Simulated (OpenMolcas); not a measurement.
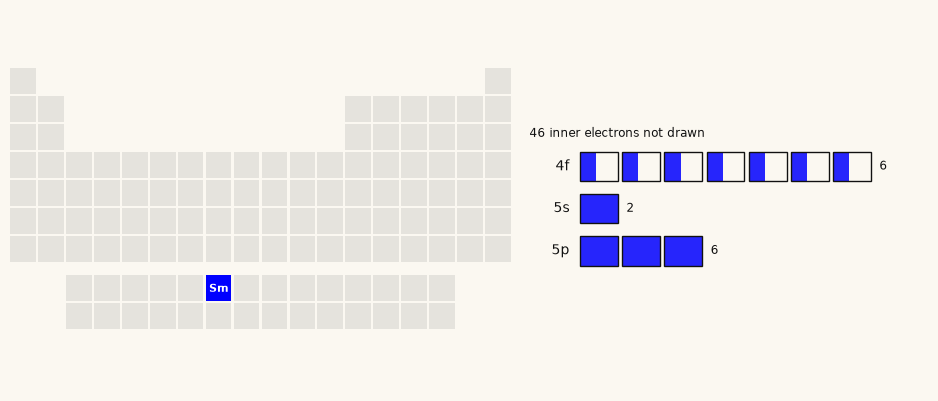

Left, the place of samarium in the periodic table; right, the outer shells of the leading configuration of the lowest level: a box for each of the 2l + 1 orbitals, shaded by the share of the shell that is filled, with the electron count at the right.

# Multiconfigurational calculation: Sm²⁺ (part 1 of 2)

Sm²⁺, among 6 point charges of −1.5 e at 2.64 Å, trigonal antiprism (D3d), axial distortion 0.88, whose field is part of the energies. Computed at this level: state-averaged CASSCF, active space 6 electrons in the shell 4f, basis ANO-RCC-VTZP, DKH2 scalar Hamiltonian, spin-orbit coupling by RASSI with atomic mean-field integrals (OpenMolcas).

The input:
```
&GATEWAY
Coord
1

Sm 0.0 0.0 0.0
Basis=ANO-RCC-VTZP
Group=XYZ
NoMove
AngMom=0.0 0.0 0.0
AMFI
XField
3 Angstrom 0
0.000000 1.967053 1.760767 -1.500000
1.703518 -0.983527 1.760767 -1.500000
1.703518 0.983527 -1.760767 -1.500000
&SEWARD
&RASSCF
FileOrb=start.orb
Symmetry=1
Spin=7
nActEl=6 0 0
Inactive=15 12
Ras2=0 7
CIRoot=7 7 1
SDav=7
CIMx=300
Iter=120 100
PrWF=0.3
OrbListing=Nothing
MaxOrb=0
>>> COPY $Project.JobIph JOB001
&RASSCF
FileOrb=start.orb
Symmetry=1
Spin=5
nActEl=6 0 0
Inactive=15 12
Ras2=0 7
CIRoot=140 140 1
SDav=140
CIMx=300
Iter=120 100
PrWF=0.3
OrbListing=Nothing
MaxOrb=0
CIOnly
>>> COPY $Project.JobIph JOB002
&RASSCF
FileOrb=start.orb
Symmetry=1
Spin=3
nActEl=6 0 0
Inactive=15 12
Ras2=0 7
CIRoot=162 162 1
SDav=588
CIMx=300
Iter=120 100
PrWF=0.3
OrbListing=Nothing
MaxOrb=0
CIOnly
>>> COPY $Project.JobIph JOB003
&RASSCF
FileOrb=start.orb
Symmetry=1
Spin=1
nActEl=6 0 0
Inactive=15 12
Ras2=0 7
CIRoot=162 162 1
SDav=490
CIMx=300
Iter=120 100
PrWF=0.3
OrbListing=Nothing
MaxOrb=0
CIOnly
>>> COPY $Project.JobIph JOB004
&RASSI
NrOfJobIphs=3 7 86 77
1 2 3 4 5 6 7
1 2 3 4 5 6 7 8 9 10 11 12 13 14 15 16 17 18 19 20 21 22 23 24 25 26 27
28 29 30 31 32 33 34 35 36 37 38 39 40 41 42 43 44 45 46 47 48 49 50 51
52 53 54 55 56 57 58 59 60 61 62 63 64 65 66 67 68 69 70 71 72 73 74 75
76 77 78 79 80 81 82 83 84 85 86
1 2 3 4 5 6 7 8 9 10 11 12 13 14 15 16 17 18 19 20 21 22 23 24 25 26 27
28 29 30 31 32 33 34 35 36 37 38 39 40 41 42 43 44 45 46 47 48 49 50 51
52 53 54 55 56 57 58 59 60 61 62 63 64 65 66 67 68 69 70 71 72 73 74 75
76 77
IphNames
JOB001
JOB002
JOB003
EJob
SpinOrbit
DIPRint=1.0
SOCoupling=1000.0
Subsets=2
Property=9
'ANGMOM' 1 'ANGMOM' 2 'ANGMOM' 3 'MLTPL  1' 1 'MLTPL  1' 2 'MLTPL  1' 3
'AMFI' 1 'AMFI' 2 'AMFI' 3
SOProperty=3
'ANGMOM' 1 'ANGMOM' 2 'ANGMOM' 3
```

The file start.orb holds starting orbitals from an earlier step. A driver script formed the levels outside the program, from RASSI's spin-orbit matrix and the active-space energies, averaged over the components of each term or state.

Hardware: 1 CPU thread, shared host.

Output (extracts):
```
--- SEWARD ---
Basis set label: SM.ANO-RCC...8S7P5D3F2G1H.

      Electronic valence basis set:
      ------------------
      Associated Effective Charge  62.000000 au
      Associated Actual Charge     62.000000 au
      Nuclear Model: Point charge

      Shell  nPrim  nBasis  Cartesian Spherical Contaminant
         s      25       8        X
         p      22       7        X
         d      15       5                 X
         f      11       3                 X
         g       4       2                 X
         h       2       1                 X
                  Relativistic Douglas-Kroll-Hess integrals:
                    - DKH order of Hamiltonian: 2
                    - DKH order of Properties : 0
                  Atomic mean-field integrals
--- RASSCF ---
Wave function specifications:
      -----------------------------

      Number of closed shell electrons          54
      Number of electrons in active shells       6
      Max number of holes in RAS1 space          0
      Max nr of electrons in RAS3 space          0
      Number of inactive orbitals               27
      Number of active orbitals                  7
      Number of secondary orbitals              70
      Spin quantum number                      3.0
      State symmetry                             1
Orbital specifications:
      -----------------------

      Symmetry species                           1   2
                                                ag  au
      Frozen orbitals                            0   0
      Inactive orbitals                         15  12
      Active orbitals                            0   7
      RAS1 orbitals                              0   0
      RAS2 orbitals                              0   7
      RAS3 orbitals                              0   0
      Secondary orbitals                        36  34
      Deleted orbitals                           0   0
      Number of basis functions                 51  53
      Number of CSFs                             7
      Number of root(s) required                 7
      Iter CI   SX   CI       RASSCF       Energy    max ROT     max BLB   max BLB  Level Ln srch  Step   QN
          iter iter root      energy       change     param      element    value   shift minimum  type update
 Nr of preliminary CI iterations:   1
      Total energies have been shifted. Add               -10000.00 au
        1   1   16    0  -421.48070783    0.00E+00  -3.34E-02   15  18 1 -6.90E-02*  0.59   0.00    SX    NO
        2   1   16    0  -421.48786351   -7.16E-03* -1.58E-02    7  23 2  3.96E-02*  0.49   0.00    SX    NO
        3   1   15    0  -421.48977844   -1.91E-03* -1.37E-02   11  25 1  2.85E-02*  0.56   0.00    SX    NO
        4   1   15    0  -421.49071353   -9.35E-04*  9.22E-03   14  28 1 -2.12E-02*  0.51   0.00    SX    NO
        5   1   15    0  -421.49113712   -4.24E-04*  3.85E-03   12  26 1  1.55E-02*  0.55   0.57    LS   YES
        6   1   12    0  -421.49165857   -5.21E-04* -7.41E-04   12  22 2  2.18E-03*  0.53   1.02    QN   YES
        7   1   11    0  -421.49166537   -6.80E-06* -4.89E-04   12  22 2  1.07E-03*  0.53   1.66    LS   YES
        8   1   10    0  -421.49166665   -1.28E-06* -1.03E-04   12  22 2  3.36E-04*  0.53   1.00    QN   YES
        9   1    9    0  -421.49166682   -1.77E-07* -2.05E-05   12  22 2  5.02E-05   0.53   1.11    QN   YES
       10   1    7    0  -421.49166683   -6.16E-09  -5.24E-06   10  20 2 -1.41E-05   0.53   1.29    QN   YES
      Convergence after 10 iterations
       11   1    7    0  -421.49166683   -6.29E-10  -5.24E-06   10  20 2 -2.93E-06   0.53   1.29    QN   YES
      Natural orbitals and occupation numbers for root  1
      sym 2:   1.000000   1.000000   1.000000   0.000000   1.000000   1.000000   1.000000
      Natural orbitals and occupation numbers for root  2
      sym 2:   1.000000  -0.000000   1.000000   1.000000   1.000000   1.000000   1.000000
      Natural orbitals and occupation numbers for root  3
      sym 2:   1.000000   0.000000   1.000000   1.000000   1.000000   1.000000   1.000000
::    RASSCF root number  1 Total energy: -10421.49394166
::    RASSCF root number  2 Total energy: -10421.49380447
::    RASSCF root number  3 Total energy: -10421.49380447
::    RASSCF root number  4 Total energy: -10421.49223968
::    RASSCF root number  5 Total energy: -10421.49223968
::    RASSCF root number  6 Total energy: -10421.48787326
::    RASSCF root number  7 Total energy: -10421.48776460
--- RASSCF ---
Wave function specifications:
      -----------------------------

      Number of closed shell electrons          54
      Number of electrons in active shells       6
      Max number of holes in RAS1 space          0
      Max nr of electrons in RAS3 space          0
      Number of inactive orbitals               27
      Number of active orbitals                  7
      Number of secondary orbitals              70
      Spin quantum number                      2.0
      State symmetry                             1
Orbital specifications:
      -----------------------

      Symmetry species                           1   2
                                                ag  au
      Frozen orbitals                            0   0
      Inactive orbitals                         15  12
      Active orbitals                            0   7
      RAS1 orbitals                              0   0
      RAS2 orbitals                              0   7
      RAS3 orbitals                              0   0
      Secondary orbitals                        36  34
      Deleted orbitals                           0   0
      Number of basis functions                 51  53
      Number of CSFs                           140
      Number of root(s) required               140
      Iter CI   SX   CI       RASSCF       Energy    max ROT     max BLB   max BLB  Level Ln srch  Step   QN
          iter iter root      energy       change     param      element    value   shift minimum  type update
 Nr of preliminary CI iterations:   1
        1   1    0    0-10421.29198896    0.00E+00   0.00E+00   19  35 2 -1.84E-02*  0.00   0.00    SX    NO
      Natural orbitals and occupation numbers for root  1
      sym 2:   0.957751   0.808980   0.838101   0.790088   0.838101   0.808980   0.957999
      Natural orbitals and occupation numbers for root  2
      sym 2:   0.936418   0.817859   0.763149   0.805066   0.942942   0.873405   0.861161
      Natural orbitals and occupation numbers for root  3
      sym 2:   0.928591   0.791982   0.877592   0.814277   0.761465   0.911343   0.914750
::    RASSCF root number  1 Total energy: -10421.39414066
::    RASSCF root number  2 Total energy: -10421.39357661
::    RASSCF root number  3 Total energy: -10421.39357661
::    RASSCF root number  4 Total energy: -10421.39280568
::    RASSCF root number  5 Total energy: -10421.39280568
::    RASSCF root number  6 Total energy: -10421.38050337
::    RASSCF root number  7 Total energy: -10421.38050337
::    RASSCF root number  8 Total energy: -10421.37988082
::    RASSCF root number  9 Total energy: -10421.37985008
::    RASSCF root number 10 Total energy: -10421.37985008
::    RASSCF root number 11 Total energy: -10421.37950255
::    RASSCF root number 12 Total energy: -10421.37950255
::    RASSCF root number 13 Total energy: -10421.37943369
::    RASSCF root number 14 Total energy: -10421.37912597
::    RASSCF root number 15 Total energy: -10421.37912597
::    RASSCF root number 16 Total energy: -10421.37891248
::    RASSCF root number 17 Total energy: -10421.37783214
::    RASSCF root number 18 Total energy: -10421.37783214
::    RASSCF root number 19 Total energy: -10421.37783101
::    RASSCF root number 20 Total energy: -10421.37774362
::    RASSCF root number 21 Total energy: -10421.37774361
::    RASSCF root number 22 Total energy: -10421.37769473
::    RASSCF root number 23 Total energy: -10421.37479291
::    RASSCF root number 24 Total energy: -10421.37471107
::    RASSCF root number 25 Total energy: -10421.37471107
::    RASSCF root number 26 Total energy: -10421.37444950
::    RASSCF root number 27 Total energy: -10421.37444950
::    RASSCF root number 28 Total energy: -10421.37391977
::    RASSCF root number 29 Total energy: -10421.37365620
::    RASSCF root number 30 Total energy: -10421.37191682
--- RASSCF ---
Wave function specifications:
      -----------------------------

      Number of closed shell electrons          54
      Number of electrons in active shells       6
      Max number of holes in RAS1 space          0
      Max nr of electrons in RAS3 space          0
      Number of inactive orbitals               27
      Number of active orbitals                  7
      Number of secondary orbitals              70
      Spin quantum number                      1.0
      State symmetry                             1
Orbital specifications:
      -----------------------

      Symmetry species                           1   2
                                                ag  au
      Frozen orbitals                            0   0
      Inactive orbitals                         15  12
      Active orbitals                            0   7
      RAS1 orbitals                              0   0
      RAS2 orbitals                              0   7
      RAS3 orbitals                              0   0
      Secondary orbitals                        36  34
      Deleted orbitals                           0   0
      Number of basis functions                 51  53
      Number of CSFs                           588
      Number of root(s) required               162
      Iter CI   SX   CI       RASSCF       Energy    max ROT     max BLB   max BLB  Level Ln srch  Step   QN
          iter iter root      energy       change     param      element    value   shift minimum  type update
 Nr of preliminary CI iterations:   1
        1   1    0    0-10421.28593435    0.00E+00   0.00E+00   19  35 2 -2.19E-02*  0.00   0.00    SX    NO
      Natural orbitals and occupation numbers for root  1
      sym 2:   0.870047   0.830755   0.824028   0.851628   0.863311   0.875159   0.885072
      Natural orbitals and occupation numbers for root  2
      sym 2:   0.875098   0.823596   0.831338   0.851628   0.862932   0.870309   0.885100
      Natural orbitals and occupation numbers for root  3
      sym 2:   0.886075   0.831763   0.831763   0.818979   0.867018   0.867018   0.897383
::    RASSCF root number  1 Total energy: -10421.31024348
::    RASSCF root number  2 Total energy: -10421.31024348
::    RASSCF root number  3 Total energy: -10421.31023349
::    RASSCF root number  4 Total energy: -10421.30705804
::    RASSCF root number  5 Total energy: -10421.30705804
::    RASSCF root number  6 Total energy: -10421.30670554
::    RASSCF root number  7 Total energy: -10421.30670554
::    RASSCF root number  8 Total energy: -10421.30632014
::    RASSCF root number  9 Total energy: -10421.30632014
::    RASSCF root number 10 Total energy: -10421.30590856
::    RASSCF root number 11 Total energy: -10421.30590856
::    RASSCF root number 12 Total energy: -10421.30550598
::    RASSCF root number 13 Total energy: -10421.30550598
::    RASSCF root number 14 Total energy: -10421.30509984
::    RASSCF root number 15 Total energy: -10421.30509553
::    RASSCF root number 16 Total energy: -10421.30468282
::    RASSCF root number 17 Total energy: -10421.30468282
::    RASSCF root number 18 Total energy: -10421.30429326
::    RASSCF root number 19 Total energy: -10421.30429326
::    RASSCF root number 20 Total energy: -10421.30404961
::    RASSCF root number 21 Total energy: -10421.30381351
::    RASSCF root number 22 Total energy: -10421.30366667
::    RASSCF root number 23 Total energy: -10421.30366667
::    RASSCF root number 24 Total energy: -10421.30354069
::    RASSCF root number 25 Total energy: -10421.30354069
::    RASSCF root number 26 Total energy: -10421.30350005
::    RASSCF root number 27 Total energy: -10421.30199277
::    RASSCF root number 28 Total energy: -10421.30198927
::    RASSCF root number 29 Total energy: -10421.30160263
::    RASSCF root number 30 Total energy: -10421.30160263
--- RASSCF ---
Wave function specifications:
      -----------------------------

      Number of closed shell electrons          54
      Number of electrons in active shells       6
      Max number of holes in RAS1 space          0
      Max nr of electrons in RAS3 space          0
      Number of inactive orbitals               27
      Number of active orbitals                  7
      Number of secondary orbitals              70
      Spin quantum number                      0.0
      State symmetry                             1
Orbital specifications:
      -----------------------

      Symmetry species                           1   2
                                                ag  au
      Frozen orbitals                            0   0
      Inactive orbitals                         15  12
      Active orbitals                            0   7
      RAS1 orbitals                              0   0
      RAS2 orbitals                              0   7
      RAS3 orbitals                              0   0
      Secondary orbitals                        36  34
      Deleted orbitals                           0   0
      Number of basis functions                 51  53
      Number of CSFs                           490
      Number of root(s) required               162
      Iter CI   SX   CI       RASSCF       Energy    max ROT     max BLB   max BLB  Level Ln srch  Step   QN
          iter iter root      energy       change     param      element    value   shift minimum  type update
 Nr of preliminary CI iterations:   1
        1   1    0    0-10421.23884049    0.00E+00   0.00E+00   19  35 2 -2.55E-02*  0.00   0.00    SX    NO
      Natural orbitals and occupation numbers for root  1
      sym 2:   0.868680   0.833328   0.833328   0.847660   0.869346   0.869346   0.878312
      Natural orbitals and occupation numbers for root  2
      sym 2:   0.814400   0.814402   1.141897   0.088259   1.141898   0.993699   1.005445
      Natural orbitals and occupation numbers for root  3
      sym 2:   0.814413   0.814415   1.141887   0.088254   1.141888   0.993765   1.005379
::    RASSCF root number  1 Total energy: -10421.27253402
::    RASSCF root number  2 Total energy: -10421.27058535
::    RASSCF root number  3 Total energy: -10421.27058535
::    RASSCF root number  4 Total energy: -10421.27040968
::    RASSCF root number  5 Total energy: -10421.27040968
::    RASSCF root number  6 Total energy: -10421.27011845
::    RASSCF root number  7 Total energy: -10421.27011845
::    RASSCF root number  8 Total energy: -10421.26965765
::    RASSCF root number  9 Total energy: -10421.26965758
::    RASSCF root number 10 Total energy: -10421.26914962
::    RASSCF root number 11 Total energy: -10421.26914962
::    RASSCF root number 12 Total energy: -10421.26864328
::    RASSCF root number 13 Total energy: -10421.26864328
::    RASSCF root number 14 Total energy: -10421.26815958
::    RASSCF root number 15 Total energy: -10421.26815878
::    RASSCF root number 16 Total energy: -10421.26771271
::    RASSCF root number 17 Total energy: -10421.26771271
::    RASSCF root number 18 Total energy: -10421.26731922
::    RASSCF root number 19 Total energy: -10421.26731922
::    RASSCF root number 20 Total energy: -10421.26701635
::    RASSCF root number 21 Total energy: -10421.26696219
::    RASSCF root number 22 Total energy: -10421.26673873
::    RASSCF root number 23 Total energy: -10421.26673873
::    RASSCF root number 24 Total energy: -10421.26658319
::    RASSCF root number 25 Total energy: -10421.26658318
::    RASSCF root number 26 Total energy: -10421.26653006
::    RASSCF root number 27 Total energy: -10421.26460153
::    RASSCF root number 28 Total energy: -10421.26460153
::    RASSCF root number 29 Total energy: -10421.26403085
::    RASSCF root number 30 Total energy: -10421.26403020
```

(Continued in part 2.) Outcome of the run: converged.

Timing: the OpenMolcas run behind this needed 1.8 min on one thread (processor not recorded).
